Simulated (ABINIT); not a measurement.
**Phonons q calculation, with input and output: Sb (part 1 of 2)**

The run: phonons q calculation of Sb (R-3m, 2 atoms in the cell). Method and program: Kohn-Sham DFT of a periodic cell, LDA, PseudoDojo NC SR LDA v0.4.1 standard, no spin polarisation (ABINIT 10.8.3).

The structure derives from an entry of the Crystallography Open Database.

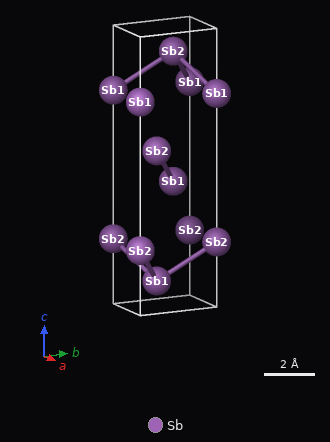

*The input geometry (ball-and-stick view of the cell 3 times as large as that of the calculation, set on its symmetry axes, seen slightly off an axis; atoms are numbered from 1 in the order of the input). An atom can appear more than once, as a periodic image.*

Near neighbours in the periodic cell (some may lie outside the picture): Sb has 3 Sb at 2.91 Å.

## Input file
```
# Datasets
ndtset 2

# Pseudopotentials
pp_dirpath "./"
pseudos "Sb.upf"

# Structure
acell 3*1.0 Angstrom
rprim
     2.1542000000     1.2437279499     3.7580000000
    -2.1542000000     1.2437279499     3.7580000000
     0.0000000000    -2.4874558998     3.7580000000
ntypat 1
znucl 51
natom 2
typat 1 1
xred
   0.7665100000   0.7665100000   0.7665100000
   0.2334900000   0.2334900000   0.2334900000

# Plane-wave basis
ecut 1088.455450 eV

# k points
ngkpt 6 6 6
nshiftk 1
shiftk 0.0 0.0 0.0

# Exchange and correlation
ixc 7

# Bands and occupations
nband 23
occopt 3
tsmear 0.05 eV

# SCF cycle
nstep 80

# Output
prteig 0
prtebands 0
prtwf 0
prtden 0
prtpot 0

# Dataset 1: ground state
kptopt1 1
tolvrs1 1.0e-15
prtwf1 1
tolwfr1 1.0e-14
nbdbuf1 4
nline1 6

# Dataset 2: atomic displacements at q = 0.5 0.5 0.0
rfphon2 1
rfatpol2 1 2
rfdir2 1 1 1
getwfk2 1
kptopt2 3
nqpt2 1
qpt2 1/2 1/2 0.0
tolvrs2 1.0e-9
```

Run on 4 threads of Arm Neoverse V2, 24 GiB of memory available, shared host.

Launched with:
```bash
mpirun --bind-to none -np 4 abinit run.abi > log 2>&1
```

## Log
```
.Version 10.8.3 of ABINIT
 DATASET    1 : space group R-3 m (#166); Bravais hR (rhombohedral)
================================================================================
 Values of the parameters that define the memory need for DATASET  1.
     intxc =       0    ionmov =       0      iscf =       7    lmnmax =       6
     lnmax =       6     mgfft =      50  mpssoang =       3    mqgrid =    3001
     natom =       2  nloc_mem =       1    nspden =       1   nspinor =       1
    nsppol =       1      nsym =      12    n1xccc =    2501    ntypat =       1
    occopt =       3   xclevel =       1
       mpw =        4946          nfft =      125000          nkpt =          32
================================================================================
================================================================================

 DATASET    2 : space group R-3 m (#166); Bravais hR (rhombohedral)
================================================================================
 Values of the parameters that define the memory need for DATASET  2 (RF).
     intxc =       0      iscf =       7    lmnmax =       6     lnmax =       6
     mgfft =      50  mpssoang =       3    mqgrid =    3001     natom =       2
  nloc_mem =       1    nspden =       1   nspinor =       1    nsppol =       1
      nsym =      12    n1xccc =    2501    ntypat =       1    occopt =       3
   xclevel =       1
      nfft =      125000          nkpt =         216
================================================================================
================================================================================

--------------------------------------------------------------------------------
------------- Echo of variables that govern the present computation ------------
--------------------------------------------------------------------------------
 -outvars: echo values of preprocessed input variables --------
            acell      1.8897261259E+00  1.8897261259E+00  1.8897261259E+00 Bohr
              amu      1.21753000E+02
             ecut      4.00000000E+01 Hartree
           getwfk1          0
           getwfk2          1
                       outvar_i_n : Printing only first  50 k-points.
              ixc           7
           jdtset        1    2
                       outvar_i_n : Printing only first  50 k-points.
           kptopt1          1
           kptopt2          3
         kptrlatt        6    0    0      0    6    0      0    0    6
          kptrlen      4.88501762E+01
            natom           2
            nband1         23
            nband2         23
           nbdbuf1          4
           nbdbuf2          2
           ndtset           2
            ngfft          50      50      50
             nkpt1         32
             nkpt2        216
            nline1          6
            nline2          4
             nqpt1          0
             nqpt2          1
            nstep          80
             nsym          12
           ntypat           1
                       prtocc : prtvol=0, do not print more k-points.
           occopt           3
        optdriver1          0
        optdriver2          1
           prtden           0
        prtebands           0
           prteig           0
            prtwf1          1
            prtwf2          0
              qpt1     0.00000000E+00  0.00000000E+00  0.00000000E+00
              qpt2     5.00000000E-01  5.00000000E-01  0.00000000E+00
           rfphon1          0
           rfphon2          1
            rprim      2.1542000000E+00  1.2437279499E+00  3.7580000000E+00
                      -2.1542000000E+00  1.2437279499E+00  3.7580000000E+00
                       0.0000000000E+00 -2.4874558998E+00  3.7580000000E+00
          spgroup         166
           tolvrs1     1.00000000E-15
           tolvrs2     1.00000000E-09
           tolwfr1     1.00000000E-14
           tolwfr2     0.00000000E+00
           tsmear      1.83746611E-03 Hartree
            typat      1  1
                       outvars : Printing only first  50 k-points.
           xangst      6.5944698456E-17 -2.8312531642E-17  8.6416337400E+00
                      -7.1942261302E-18 -4.0728238676E-17  2.6323662600E+00
            xcart      1.2461741954E-16 -5.3502930734E-17  1.6330321049E+01
                      -1.3595117074E-17 -7.6965216688E-17  4.9744512945E+00
             xred      7.6651000000E-01  7.6651000000E-01  7.6651000000E-01
                       2.3349000000E-01  2.3349000000E-01  2.3349000000E-01
            znucl       51.00000

================================================================================

 chkinp: Checking input parameters for consistency, jdtset=   1.

 chkinp: Checking input parameters for consistency, jdtset=   2.

================================================================================
== DATASET  1 ==================================================================

--- !DatasetInfo
iteration_state: {dtset: 1, }
dimensions: {natom: 2, nkpt: 32, mband: 23, nsppol: 1, nspinor: 1, nspden: 1, mpw: 4946, }
cutoff_energies: {ecut:  40.0, pawecutdg:  -1.0, }
electrons: {nelect:   3.00000000E+01, charge:   0.00000000E+00, occopt:   3.00000000E+00, tsmear:   1.83746611E-03, }
meta: {optdriver: 0, ionmov: 0, optcell: 0, iscf: 7, paral_kgb: 0, }
...

 Exchange-correlation functional for the present dataset will be:
  LDA: Perdew-Wang 92 LSD fit to Ceperley-Alder data - ixc=7
  J.P.Perdew and Y.Wang, PRB 45, 13244 (1992)

 Real(R)+Recip(G) space primitive vectors, cartesian coordinates (Bohr,Bohr^-1):
 R(1)=  4.0708480  2.3503052  7.1015908  G(1)=  0.1228245  0.0709128  0.0469378
 R(2)= -4.0708480  2.3503052  7.1015908  G(2)= -0.1228245  0.0709128  0.0469378
 R(3)=  0.0000000 -4.7006104  7.1015908  G(3)=  0.0000000 -0.1418256  0.0469378
 Unit cell volume ucvol=  4.0767684E+02 bohr^3
 Angles (23,13,12)=  5.71101732E+01  5.71101732E+01  5.71101732E+01 degrees

 getcut: wavevector=  0.0000  0.0000  0.0000  ngfft=  50  50  50
         ecut(hartree)=     40.000   => boxcut(ratio)=   2.06278

--- Pseudopotential description ------------------------------------------------
- pspini: atom type   1  psp file is ./Sb.upf
  51.00000  15.00000  180309                  znucl, zion, pspdat
12 -1012 2 -1 1416                            pspcod,pspxc,lmax,lloc,mmax
     nproj     2     2     2

   1.59362526E+03                                ecore*ucvol(ha*bohr**3)
--------------------------------------------------------------------------------

================================================================================

--- !BeginCycle
iteration_state: {dtset: 1, }
solver: {iscf: 7, nstep: 80, nline: 6, wfoptalg: 0, }
tolerances: {tolwfr: 1.00E-14, tolvrs: 1.00E-15, }
...

     iter   Etot(hartree)      deltaE(h)  residm     vres2
 ETOT  1  -181.45211898856    -1.815E+02 2.497E-02 2.482E+00
 ETOT  2  -181.47835113281    -2.623E-02 9.035E-07 9.131E-01
 ETOT  3  -181.47845513458    -1.040E-04 1.366E-06 1.856E-02
 ETOT  4  -181.47845677414    -1.640E-06 6.010E-08 4.604E-03
 ETOT  5  -181.47845731311    -5.390E-07 9.448E-09 7.276E-05
 ETOT  6  -181.47845732016    -7.042E-09 1.036E-10 5.154E-06
 ETOT  7  -181.47845732039    -2.315E-10 2.207E-11 1.068E-07
 ETOT  8  -181.47845732040    -1.026E-11 5.105E-13 2.319E-09
 ETOT  9  -181.47845732039     5.315E-12 9.975E-15 9.160E-11
 ETOT 10  -181.47845732039    -6.253E-13 9.946E-15 4.043E-12
 ETOT 11  -181.47845732039     5.684E-13 9.073E-15 5.841E-13
 ETOT 12  -181.47845732039     1.336E-12 9.030E-15 4.840E-14
 ETOT 13  -181.47845732040    -7.020E-12 9.018E-15 2.184E-16

 At SCF step   13  max residual=  9.02E-15 < tolwfr=  1.00E-14 AND vres2   =  2.18E-16 < tolvrs=  1.00E-15 =>converged.

 Cartesian components of stress tensor (hartree/bohr^3)
  sigma(1 1)=  3.76867444E-05  sigma(3 2)=  0.00000000E+00
  sigma(2 2)=  3.76867442E-05  sigma(3 1)=  0.00000000E+00
  sigma(3 3)=  4.56258808E-05  sigma(2 1)=  0.00000000E+00

--- !ResultsGS
iteration_state: {dtset: 1, }
comment   : Summary of ground state results
lattice_vectors:
- [  4.0708480,   2.3503052,   7.1015908, ]
- [ -4.0708480,   2.3503052,   7.1015908, ]
- [  0.0000000,  -4.7006104,   7.1015908, ]
lattice_lengths: [   8.51636,    8.51636,    8.51636, ]
lattice_angles: [ 57.110,  57.110,  57.110, ] # degrees, (23, 13, 12)
lattice_volume:   4.0767684E+02
convergence: {deltae: -7.020E-12, res2:  2.184E-16, residm:  9.018E-15, diffor: null, }
etotal    :  -1.81478457E+02
entropy   :   0.00000000E+00
fermie    :   2.44389832E-01
cartesian_stress_tensor: # hartree/bohr^3
- [  3.76867444E-05,   0.00000000E+00,   0.00000000E+00, ]
- [  0.00000000E+00,   3.76867442E-05,   0.00000000E+00, ]
- [  0.00000000E+00,   0.00000000E+00,   4.56258808E-05, ]
pressure_GPa:  -1.1866E+00
xred      :
- [  7.6651E-01,   7.6651E-01,   7.6651E-01, Sb]
- [  2.3349E-01,   2.3349E-01,   2.3349E-01, Sb]
cartesian_forces: # hartree/bohr
- [ -3.25728667E-19,  -4.11194328E-19,   1.19775953E-03, ]
- [  3.25728667E-19,   4.11194328E-19,  -1.19775953E-03, ]
force_length_stats: {min:   1.19775953E-03, max:   1.19775953E-03, mean:   1.19775953E-03, }
...

 Integrated electronic density in atomic spheres:
 ------------------------------------------------
 Atom  Sphere_radius  Integrated_density
    1        2.00000         11.22347070
    2        2.00000         11.22347070
================================================================================

 ----iterations are completed or convergence reached----

 Mean square residual over all n,k,spin=   36.318E-16; max=  90.184E-16
 reduced coordinates (array xred) for    2 atoms
       0.766510000000      0.766510000000      0.766510000000
       0.233490000000      0.233490000000      0.233490000000
 rms dE/dt=  8.5060E-03; max dE/dt=  8.5060E-03; dE/dt below (all hartree)
    1      -0.008505998045     -0.008505998045     -0.008505998045
    2       0.008505998045      0.008505998045      0.008505998045

 cartesian coordinates (angstrom) at end:
    1      0.00000000000000    -0.00000000000000     8.64163374000000
    2     -0.00000000000000    -0.00000000000000     2.63236626000000
```
